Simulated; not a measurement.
**Screening in AlP (F-43m)**

How strongly does AlP (F-43m) screen? Routes: perturbation theory, a sum over states and the RPA step of G0W0.

Calculated with an electronic-structure code; linear response on PBE, plane waves, PAW.

**1. The starting structure**

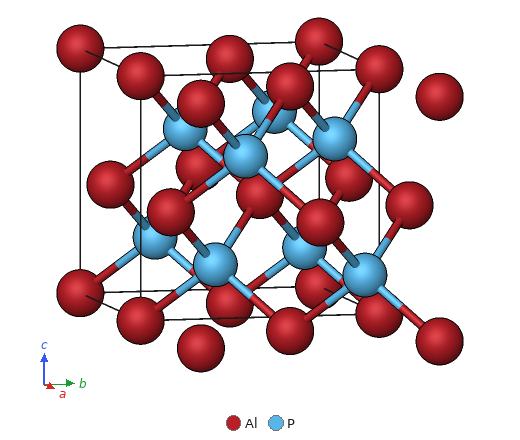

Start, viewed slightly off an axis; aluminium red, phosphorus blue. 2×1×1 cells are drawn. This picture shows the conventional cell, with its axes. Bonds to atoms that aren't drawn are left out. Some periodic images of atoms are drawn too.

The cell and positions are those that the Materials Project relaxed with its own functionals (PBE, PBE+U or r2SCAN), kept fixed.

**2. Response to a homogeneous field**

ε∞ sets how strongly the crystal screens. Perturbation theory gives it with local fields and without a sum over empty bands.

This step: dielectric response by perturbation theory, PBE, plane waves, PAW; PAW set soft_1.

input.yaml

```yaml
crystal:
  lattice:
    - [0.0, 2.736483713, 2.736483713]
    - [2.736483713, 0.0, 2.736483713]
    - [2.736483713, 2.736483713, 0.0]
  atoms:
    - { symbol: Al, position: [0.0, 0.0, 0.0] }
    - { symbol: P, position: [0.75, 0.75, 0.75] }
kpoints:
  mp_grid: { grid: [6, 6, 6] }
hamiltonian:
  xc: pbe
  pseudopotentials: { kind: paw, paw: { folder: soft_1 } }
scf:
  occupations: { method: fixed }
dielectric: {}
```

Launch:

```sh
$ dft run input.yaml --threads 3 --pin off --max-ram 92160MiB --backend cuda --events-out ev --progress --plain --runs-dir out --devices 1 --max-vram 13GiB
```

Numbers of over 12 decimals in the logs are rounded to 6 here.

Output:

```text
GPUs: using 1 of 1 available (devices: 1).
Engine: dft, x86_64-unknown-linux-gnu
Pseudopotentials: kind: paw
Pseudopotential: Al, paw, valence charge 3, recommended cutoff 420 eV (normal), soft_1/Al.paw
Pseudopotential: P, paw, valence charge 5, recommended cutoff 420 eV (normal), soft_1/P.paw
Functional definition: PBE
  parameter kappa = 0.804
  parameter beta = 0.066725
  exchange = pbe_x(kappa = kappa, mu = beta*pi^2/3)
  correlation = pbe_c(beta = beta)
device memory: the entry about to start is reckoned to put 0.8 GiB on a device that reports 46.6 GiB free (of which the cap on the GPU budget leaves the run 13.0 GiB)
GPU FFT provider: cuFFT
GPU libraries: cuBLAS 13.8.2, cuFFT 12.4.0, cuSOLVER 12.3.4
Crystal: 2 atoms, lattice volume = 40.983 Å³
Basis set: ecut = 420 eV, 821 PW (Γ), exchange–correlation on 54×54×54 points (8 copies of the dense FFT grid, shifted against one another)
Bands: 8, of which v1, the nominal top of the filled ones, is band 4 counted from 1 (3 counted from 0)
Symmetry: 24 space group operations
k-points: 46 of 216 (irreducible under 4 space group operations, time reversal used)
Non-local potential: Al, projectors of the file, l = 0: 2, l = 1: 2, l = 2: 1
Non-local potential: P, projectors of the file, l = 0: 2, l = 1: 2, l = 2: 1
PAW form: soft (Blöchl's): semilocal exchange-correlation on the pseudo side does not see the compensation charge
PAW one-centre angular grid: Al, 110 points (default); XC on 64 Gauss nodes
PAW one-centre angular grid: P, 110 points (default); XC on 64 Gauss nodes
Initial density: superposition of atomic densities (chi_scale 0.1, normalization cell, long waves kept (reshape's long-wave potential 0.00 eV rms))
Initial wavefunctions: pseudopotential atomic-orbital guess
GPU buffer pool allocated for 19683 grid points (all kernels)
GPU transforms: local potential and band sums: pruned to the plane-wave sphere, on 25×25×25
Functional: x = pbe(κ = 0.804, μ = 0.219515), c = pbe(β = 0.066725)
SCF iter   1: F=—  HF=-1294.709824 eV  |F-HF|=—  |Δ(HF+E_count)|=         —  Δρ=4.45e-2  dr2=1.06e0  ethr=3.10e-3  ⟨swp⟩=5.2  Hψ=2722  notcnv=0  defer=84
preconditioner: auto → none  [insulator: Δε(μ)=2.162 eV  Ē_g=10.187 eV  n_scr=8 (ndim 8)  ℏωp=16.4 eV  f_vac=0.000  ε∞_Penn≈3.6]
SCF iter   2: F=—  HF=-1294.449137 eV  |F-HF|=—  |Δ(HF+E_count)|=   2.61e-1  Δρ=1.89e-2  dr2=1.03e-1  ethr=3.10e-3  ⟨swp⟩=3.2  Hψ=1059  notcnv=0  defer=81
SCF iter   3: F=—  HF=-1294.434766 eV  |F-HF|=—  |Δ(HF+E_count)|=   1.44e-2  Δρ=6.31e-3  dr2=1.31e-2  ethr=1.28e-3  ⟨swp⟩=1.7  Hψ=419  notcnv=0  defer=80
SCF iter   4: F=—  HF=-1294.433508 eV  |F-HF|=—  |Δ(HF+E_count)|=   1.26e-3  Δρ=4.65e-4  dr2=7.33e-5  ethr=1.63e-4  ⟨swp⟩=2.9  Hψ=577  notcnv=0  defer=84
SCF iter   5: F=—  HF=-1294.433558 eV  |F-HF|=—  |Δ(HF+E_count)|=   5.01e-5  Δρ=8.47e-5  dr2=1.62e-6  ethr=9.16e-7  ⟨swp⟩=2.2  Hψ=605  notcnv=0  defer=83
SCF iter   6: F=—  HF=-1294.433541 eV  |F-HF|=—  |Δ(HF+E_count)|=   1.72e-5  Δρ=8.73e-6  dr2=5.45e-8  ethr=2.03e-8  ⟨swp⟩=2.3  Hψ=548  notcnv=0  defer=38
SCF iter   7: F=—  HF=-1294.433541 eV  |F-HF|=—  |Δ(HF+E_count)|=   1.09e-8  Δρ=1.54e-6  dr2=1.38e-9  ethr=6.81e-10  ⟨swp⟩=2.7  Hψ=546  notcnv=0  defer=39
SCF iter   8: F=-1294.433541 eV  HF=-1294.433541 eV  |F-HF|=9.09e-13  |Δ(HF+E_count)|=  8.07e-11  Δρ=7.19e-8  dr2=1.70e-12  ethr=1.25e-12  ⟨swp⟩=6.4  Hψ=2463  notcnv=0
SCF 1 converged in 8 iterations: F = -1294.433541 eV  dr2 = 1.70e-12
  greatest PAW one-centre occupation: 0.773 electrons in one spin orbital (limit 2), on the P atom at site 1 (counted from 0), in its partial waves of l = 0
the response reads at least the filled bands of the reference SCF and the lowest empty band at each k-point, and that SCF's band table does not vouch for those bands. The notice of the band table in this run's record says why
device memory: the entry about to start is reckoned to put 0.3 GiB on a device that reports 46.6 GiB free (of which the cap on the GPU budget leaves the run 13.0 GiB)
NSCF: frozen V_eff on 1 k-points
device memory: the entry about to start is reckoned to put 0.3 GiB on a device that reports 46.0 GiB free (of which the cap on the GPU budget leaves the run 13.0 GiB)
NSCF: frozen V_eff on 1 k-points
device memory: the entry about to start is reckoned to put 0.1 GiB on a device that reports 46.0 GiB free (of which the cap on the GPU budget leaves the run 13.0 GiB)
device memory: the entry about to start is reckoned to put 0.7 GiB on a device that reports 46.0 GiB free (of which the cap on the GPU budget leaves the run 13.0 GiB)
DFPT response loops at Γ: preconditioner auto → none (the input reference at scf.mixing.eps_inf says where Resta's filter doesn't serve); β = 0.50; Broyden in place of MSR1
── the response to a field inside a basis, on 6×6×6 k-points: an SCF that follows is theirs, and a resumed run solves both again ──
device memory: the entry about to start is reckoned to put 0.1 GiB on a device that reports 42.5 GiB free (of which the cap on the GPU budget leaves the run 13.0 GiB)
GPU FFT provider: cuFFT
GPU libraries: cuBLAS 13.8.2, cuFFT 12.4.0, cuSOLVER 12.3.4
Bands: 5, of which v1, the nominal top of the filled ones, is band 4 counted from 1 (3 counted from 0)
k-points: 28 of 216 (irreducible under 6 space group operations, time reversal used)
Initial density: handed on by an earlier stage of this run
Initial wavefunctions: pseudopotential atomic-orbital guess (no wavefunctions were taken with the density)
GPU buffer pool allocated for 19683 grid points (all kernels)
GPU transforms: band sums: pruned to the plane-wave sphere, on 25×25×25
Eigensolver: Dense (28 Hₖ)
SCF iter   1: F=—  HF=-1294.441583 eV  |F-HF|=—  |Δ(HF+E_count)|=         —  Δρ=2.39e-4  dr2=4.21e-5  ethr=1.00e-1
preconditioner: auto → none  [insulator: Δε(μ)=1.918 eV  Ē_g=7.794 eV  n_scr=8 (ndim 8)  ℏωp=16.4 eV  f_vac=0.000  ε∞_Penn≈5.4]
SCF iter   2: F=—  HF=-1294.441572 eV  |F-HF|=—  |Δ(HF+E_count)|=   1.10e-5  Δρ=7.22e-5  dr2=2.02e-6  ethr=5.26e-7
SCF iter   3: F=—  HF=-1294.441572 eV  |F-HF|=—  |Δ(HF+E_count)|=   2.06e-7  Δρ=2.94e-5  dr2=3.40e-7  ethr=2.52e-8
SCF iter   4: F=-1294.441572 eV  HF=-1294.441572 eV  |F-HF|=3.56e-9  |Δ(HF+E_count)|=   1.28e-7  Δρ=3.16e-6  dr2=2.76e-9  ethr=4.24e-9
SCF 1 converged in 4 iterations: F = -1294.441572 eV  dr2 = 2.76e-9
device memory: the entry about to start is reckoned to put 0.1 GiB on a device that reports 42.5 GiB free (of which the cap on the GPU budget leaves the run 13.0 GiB)
device memory: the entry about to start is reckoned to put 0.3 GiB on a device that reports 42.4 GiB free (of which the cap on the GPU budget leaves the run 13.0 GiB)
DFPT response loops at Γ: mixed as the last ones told, above
SCF converged after 8 iterations
Free energy (F): -1294.433541 eV
Harris-Foulkes:  -1294.433541 eV  (|F-HF|=9.09e-13)
Internal energy: -1294.433541 eV  (E = F + TS)
E sigma→0 (E₀):  -1294.433541 eV
Fermi energy:    4.969031 eV
--- Per-component energies (eV) ---
  E_band       = 4.375853
  E_kinetic    = 92.048812
  E_local      = -78.960387  (includes V_loc(G=0)·N_el)
  E_nonlocal   = 42.565049
  E_hartree    = 25.246095
  E_xc         = -110.883410
  E_vxc        = -90.506162  (∫ρ·V_xc dr)
  E_paw        = -1027.729760  (= ΣΔE_a)
  E_vpaw       = -11.263652  (= ΣTr[D̂ρ^β])
  E_aug_tail   = -0.000002  (compensation charges beyond the density's cutoff)
  E_ewald      = -236.719938
  E_smearing   = -0.000000  (= −TS)
  E_closure    = -0.000000  (closes the sum)
  Σ components = -1294.433541   (vs F -1294.433541, Δ=0.00e0)
--- Band table (eV; the first three rows and the last of 46) ---
  k-point 0: bands = ["-6.4887", "4.9690", "4.9690", "4.9690", "8.2160", "9.5196", "9.5196", "9.5196"]
  k-point 1: bands = ["-6.1884", "3.1054", "4.7290", "4.7290", "8.5647", "9.9497", "9.9497", "10.5931"]
  k-point 2: bands = ["-5.4074", "0.6572", "4.3606", "4.3606", "7.9973", "10.0046", "10.0046", "12.8648"]
  k-point 45: bands = ["-4.3358", "0.0057", "1.8688", "3.0077", "9.0126", "9.9240", "11.8223", "12.5913"]
--- Dielectric response (ions clamped): 3 representative field directions + reference, inside a basis on a mesh of 216 k-points (Σ response iterations 12) ---
  ε∞ (high-frequency dielectric tensor):
        8.089873     0.000000     0.000000
        0.000000     8.089873     0.000000
        0.000000     0.000000     8.089873
  Born effective charges Z* (e; rows j = field, columns β = displacement):
    site 0:
         2.23370    0.00000    0.00000
        -0.00000    2.23370    0.00000
         0.00000    0.00000    2.23370
    site 1:
        -2.23370   -0.00000   -0.00000
         0.00000   -2.23370   -0.00000
        -0.00000   -0.00000   -2.23370
  Z* charge neutrality: 1.536e-3 e pre-enforcement
  solved inside a basis spanned on kpoints, on 6×6×6 k-points, its susceptibility summed on 10×10×10: ε∞ is read to err by 2.6e-2, Z* by 1.1e-2 e (field_mesh: kpoints solves on kpoints); Z* is corrected for what the basis lacks
```

The job ended after 16 s (1 × NVIDIA H100 80GB HBM3 (shared by 6 runs) with 3 threads of AMD EPYC 7R13 (Zen 3), shared host; peak memory 0.95 GiB).

This step gave:

* stated error of ε∞: 0.026

One over ε∞ averages 0.12, well under the quarter of exact exchange in PBE0, which by this rule of thumb may open the gap too far.

High-frequency dielectric tensor:

```
8.09 0.00 0.00
0.00 8.09 0.00
0.00 0.00 8.09
```

Born effective charge (e), principal values of the symmetric part by kind of site:

| atom | atoms with these values | low | middle | high | mean |
| --- | --- | --- | --- | --- | --- |
| Al1 | 1 | 2.23 | 2.23 | 2.23 | 2.23 |
| P2 | 1 | -2.23 | -2.23 | -2.23 | -2.23 |

In full for Al1:

```
2.23 0.00 0.00
0.00 2.23 0.00
0.00 0.00 2.23
```

**3. Independent-particle spectrum**

The independent-particle spectrum shows where the oscillator strength lies, before excitons and local fields.

This step: independent-particle optics on PBE, plane waves, PAW; PAW set soft_1.

input.yaml, the sections that differ from step 2:

```yaml
kpoints:
  mp_grid: { grid: [8, 8, 8] }
scf:
  occupations: { method: fixed }
  n_extra_bands: 28
output:
  optics: { e_range: [0, 25], de: 0.1, sigma: 0.2 }
# crystal, hamiltonian: as in step 2
# dielectric: removed
```

Output:

```text
[...]
GPUs: using 1 of 1 available (devices: 1).
[...]
GPU FFT provider: cuFFT
GPU libraries: cuBLAS 13.8.2, cuFFT 12.4.0, cuSOLVER 12.3.4
Crystal: 2 atoms, lattice volume = 40.983 Å³
Basis set: ecut = 420 eV, 821 PW (Γ)
Bands: 32, of which v1, the nominal top of the filled ones, is band 4 counted from 1 (3 counted from 0)
[... 1 set-up line as in the run before ...]
[...]
k-points: 29 of 512 (time reversal used)
[...]
GPU buffer pool allocated for 19683 grid points (all kernels)
[...]
SCF iter   1: F=—  HF=-1294.715100 eV  |F-HF|=—  |Δ(HF+E_count)|=         —  Δρ=4.44e-2  dr2=1.05e0  ethr=3.10e-3  ⟨swp⟩=4.3  Hψ=3704  notcnv=0  defer=713
[...]
SCF iter   9: F=-1294.441095 eV  HF=-1294.441095 eV  |F-HF|=6.82e-13  |Δ(HF+E_count)|=  2.16e-11  Δρ=1.21e-8  dr2=3.26e-14  ethr=1.00e-12  ⟨swp⟩=10.3  Hψ=7696  notcnv=0
SCF 1 converged in 9 iterations: F = -1294.441095 eV  dr2 = 3.26e-14
[...]
Optics k sum: 0 of 29 k-points
Optics k sum: 2 of 29 k-points
[...]
Optics k sum: 29 of 29 k-points
[...]
SCF converged after 9 iterations
Free energy (F): -1294.441095 eV
[...]
Internal energy: -1294.441095 eV  (E = F + TS)
E sigma→0 (E₀):  -1294.441095 eV
Fermi energy:    4.964533 eV
[...]
--- Band table (eV; the first three rows and the last of 29) ---
  k-point 0: bands = [-6.4927, 4.9645, 4.9645, 4.9645, 8.2122, 9.5180, 9.5180, 9.5180, ... 24 higher]
  k-point 1: bands = [-6.3219, 3.7458, 4.8179, 4.8179, 8.6402, 9.7983, 9.7983, 10.0286, ... 24 higher]
  k-point 2: bands = [-5.8416, 1.8078, 4.5263, 4.5263, 8.2678, 10.1025, 10.1025, 11.8550, ... 24 higher]
  k-point 28: bands = [-4.1300, 0.0698, 1.8246, 2.1811, 9.2829, 10.8701, 11.0964, 11.3199, ... 24 higher]
```

Elapsed: 9.5 s, on 1 × NVIDIA H100 80GB HBM3 (shared by 6 runs) with 3 threads; peak memory 0.94 GiB; 11 s of CPU time.

Numbers from this step:

| Quantity | Value |
| --- | --- |
| ε∞ without local fields (xx, yy, zz) | 8.720, 8.720, 8.720 |
| electrons in the f-sum (xx, yy, zz) | 7.169, 7.169, 7.169 |
| bands in the explicit sum (the static value is completed to all bands) | 32 |

The sum gives ε∞ = 8.72 without local fields.

The ε₂, xx=yy=zz has structure finer than the step of the table below, so its rows give means over 2 eV, whole bins alone (the curve runs from 0 to 25 eV). Peaks (eV: height): 4.5: 35.4.

Independent particles, no local fields, Gaussian width 0.2 eV. Table of ε₂, xx=yy=zz by photon energy; means over each step:

| photon energy (eV) | ε₂, xx=yy=zz |
| --- | --- |
| 2 | 3.0e-4 |
| 4 | 15.7 |
| 6 | 10.4 |
| 8 | 3.20 |
| 10 | 1.25 |
| 12 | 0.501 |
| 14 | 0.278 |
| 16 | 0.197 |
| 18 | 0.103 |
| 20 | 0.0609 |
| 22 | 0.0467 |
| 24 | 0.0320 |

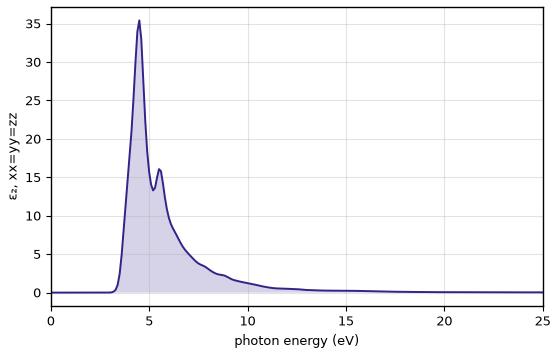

ε₂, xx=yy=zz, plotted against photon energy.

Independent particles, no local fields, Gaussian width 0.2 eV. The loss function, xx=yy=zz by photon energy; read off at these points:

| photon energy (eV) | loss function, xx=yy=zz |
| --- | --- |
| 3 | 4.4e-5 |
| 4 | 0.0192 |
| 5 | 0.0552 |
| 6 | 0.0663 |
| 7 | 0.0956 |
| 8 | 0.124 |
| 9 | 0.152 |
| 10 | 0.194 |
| 11 | 0.221 |
| 12 | 0.362 |
| 13 | 0.515 |
| 14 | 1.03 |
| 15 | 2.11 |
| 16 | 3.96 |
| 17 | 7.00 |
| 18 | 3.60 |
| 19 | 1.14 |
| 20 | 0.519 |
| 21 | 0.340 |
| 22 | 0.245 |
| 23 | 0.139 |
| 24 | 0.101 |
| 25 | 0.0770 |

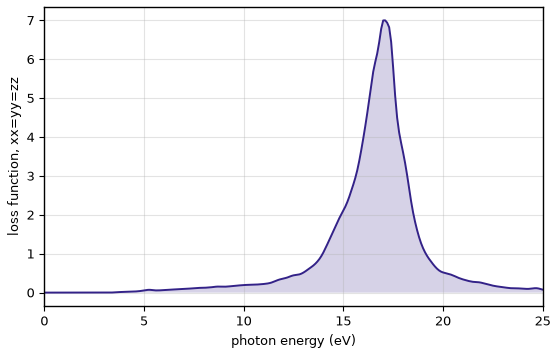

Loss function, xx=yy=zz against photon energy.

Independent particles, no local fields, Gaussian width 0.2 eV. The ε₁, xx=yy=zz by photon energy:

| photon energy (eV) | ε₁, xx=yy=zz |
| --- | --- |
| 0 | 8.71 |
| 1 | 9.06 |
| 2 | 10.4 |
| 3 | 14.5 |
| 4 | 24.6 |
| 5 | -6.16 |
| 6 | -7.21 |
| 7 | -5.23 |
| 8 | -3.92 |
| 9 | -3.02 |
| 10 | -2.20 |
| 11 | -1.63 |
| 12 | -1.07 |
| 13 | -0.741 |
| 14 | -0.429 |
| 15 | -0.236 |
| 16 | -0.107 |
| 17 | 0.0174 |
| 18 | 0.136 |
| 19 | 0.238 |
| 20 | 0.332 |
| 21 | 0.396 |
| 22 | 0.449 |
| 23 | 0.499 |
| 24 | 0.547 |
| 25 | 0.574 |

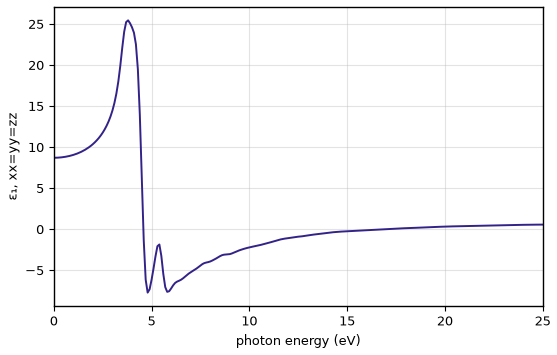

ε₁, xx=yy=zz against photon energy.

**4. RPA screening from the G0W0 run**

G0W0 replaces the xc potential by the self-energy, built once from these orbitals. Only a window of levels is corrected, while the sums run over the empty bands that the input names. This step takes PAW set soft_1 files.

This step: G0W0 on PBE, plane waves, PAW; PAW set soft_1.

input.yaml, the sections that differ from step 3:

```yaml
kpoints:
  mp_grid: { grid: [6, 6, 6] }
scf:
  occupations: { method: fixed }
gw:
  n_empty_bands: 263
  ecut_chi: 200.0
  qp_bands: [v2, c2]
  qp_kpoints: band_edges
  screening: { model: contour_deformation }
# crystal, hamiltonian: as in step 3
# output: removed
```

Output:

```text
GPUs: using 1 of 1 available (devices: 1).
[...]
GPU FFT provider: cuFFT
GPU libraries: cuBLAS 13.8.2, cuFFT 12.4.0, cuSOLVER 12.3.4
Crystal: 2 atoms, lattice volume = 40.983 Å³
Basis set: ecut = 420 eV, 821 PW (Γ)
Bands: 8, of which v1, the nominal top of the filled ones, is band 4 counted from 1 (3 counted from 0)
[... 1 set-up line as in the run before ...]
[...]
k-points: 16 of 216 (time reversal used)
[...]
1     6      9.9496    -6.3186    -4.6132   -11.2008  0.7611    10.2198    10.2187  root
[...]
12     3      2.8844   -15.6099     2.0793   -12.6954  0.7413     2.0370     2.0492  root
    12     4      2.8844   -15.6099     2.0793   -12.6954  0.7413     2.0370     2.0492  root
    12     5      6.5613    -5.3173    -3.6935    -9.0374  0.7904     6.5879     6.5879  root
    12     6      7.4389    -6.1548    -3.8535   -10.1658  0.7861     7.5967     7.5964  root
[key lines of the parts left out:]
SCF converged after 6 iterations
Free energy (F): -1294.433554 eV
Fermi energy:    4.968858 eV
```

Elapsed: 25 s, on 1 × NVIDIA H100 80GB HBM3 (shared by 6 runs) with 3 threads; peak memory 1.2 GiB.

This step gave:

- bands summed: 267
- RPA ε∞ on this mesh (eigenvalues): 8.327, 8.327, 8.327
- plane waves in the screening matrix: 259
- G0W0 gap on the mesh: 2.387 eV
- k of the valence top: 0, 0, 0
- k of the conduction bottom: 0, -0.5, -0.5
- starting gap on the mesh: 1.592 eV
- least direct G0W0 gap on the computed points: 4.229 eV

The gap on the mesh goes from 1.59 eV to 2.39 eV, a correction of +0.79 eV. Between the two edge states, bare exchange in place of the xc potential would open the gap by 5.74 eV, and correlation takes back 4.94 eV.

Mean over the mesh in bins of 0.25 1/Å. Static inverse dielectric function, diagonal against length of q+G:

| length of q+G (Å⁻¹) | static inverse dielectric function, diagonal |
| --- | --- |
| 0.33 | 0.172 |
| 0.76 | 0.265 |
| 0.99 | 0.332 |
| 1.51 | 0.476 |
| 2.00 | 0.613 |
| 2.26 | 0.675 |
| 2.76 | 0.769 |
| 3.26 | 0.839 |
| 3.51 | 0.869 |
| 4.00 | 0.917 |
| 4.24 | 0.933 |
| 4.75 | 0.958 |
| 5.25 | 0.972 |
| 5.50 | 0.977 |
| 6.00 | 0.985 |
| 6.51 | 0.990 |
| 6.76 | 0.992 |
| 7.18 | 0.995 |

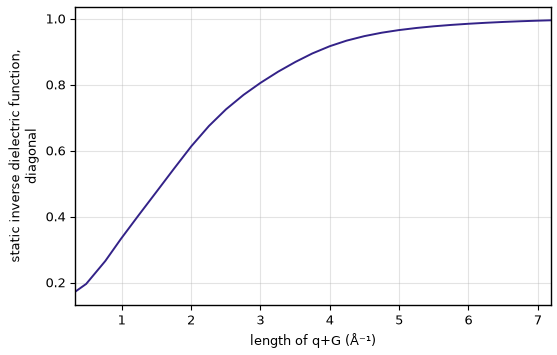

Static inverse dielectric function, diagonal against length of q+G.

**5. The values together**

Times are wall times on 1 × NVIDIA H100 80GB HBM3 (shared by 6 runs) with 3 threads of AMD EPYC 7R13 (Zen 3), shared host, good to a factor of about two.

| method | mesh | ε∞, low | middle | high | mean | time |
| --- | --- | --- | --- | --- | --- | --- |
| perturbation theory (local fields and xc kernel) | 6×6×6 (response on 216 points) | 8.09 | 8.09 | 8.09 | 8.09 | 16 s |
| sum over states (no local fields) | 8×8×8 | 8.72 | 8.72 | 8.72 | 8.72 | 9.5 s |
| RPA with local fields, on the GW mesh | 6×6×6 | 8.33 | 8.33 | 8.33 | 8.33 | 25 s |

**6. Results**

- perturbation theory (local fields and xc kernel): 8.09, 8.09, 8.09
- sum over states (no local fields): 8.72, 8.72, 8.72
- RPA with local fields, on the GW mesh: 8.33, 8.33, 8.33

Mean Born effective charge: Al1 2.23, P2 -2.23 e. The ε₂, xx=yy=zz has its highest peak at 4.5 eV. The loss function, xx=yy=zz has its highest peak at 17.1 eV. The sum without local fields gives 8.72 in the mean against 8.09 by perturbation theory; local fields lower ε∞ and the xc kernel gives part of it back, though the sum also carries the error of its own mesh. The RPA values on the 6×6×6 mesh average 1.03 times those of perturbation theory (means 8.33 and 8.09). Without the xc kernel RPA should lie a little lower; it lies higher here. Perturbation theory sums its response on a denser mesh of its own, so the coarser sum of the GW run is the likely cause. PBE usually puts the gap too low, which tends to raise ε∞. Ions are clamped, so the lattice part of the static constant is not in these numbers.

[Paths, hosts, dates, memory and timing lines, banners, echoed tables and standing remarks are left out of the program output.]

[Logs are printed without paths, hosts, clocks, repeated set-up lines and the standing remarks that a program may print on its own settings, such as how far it seeks lower states.]

[Runs of the session that timed out or met a known fault of the program may be left out.]

[Cells called generated may have been cut or substituted from an entry of the Crystallography Open Database or the Materials Project.]

[Hosts, paths, dates, database ids (printed as entryN), source tags and the programs' standing remarks are cut or masked in the printed files.]
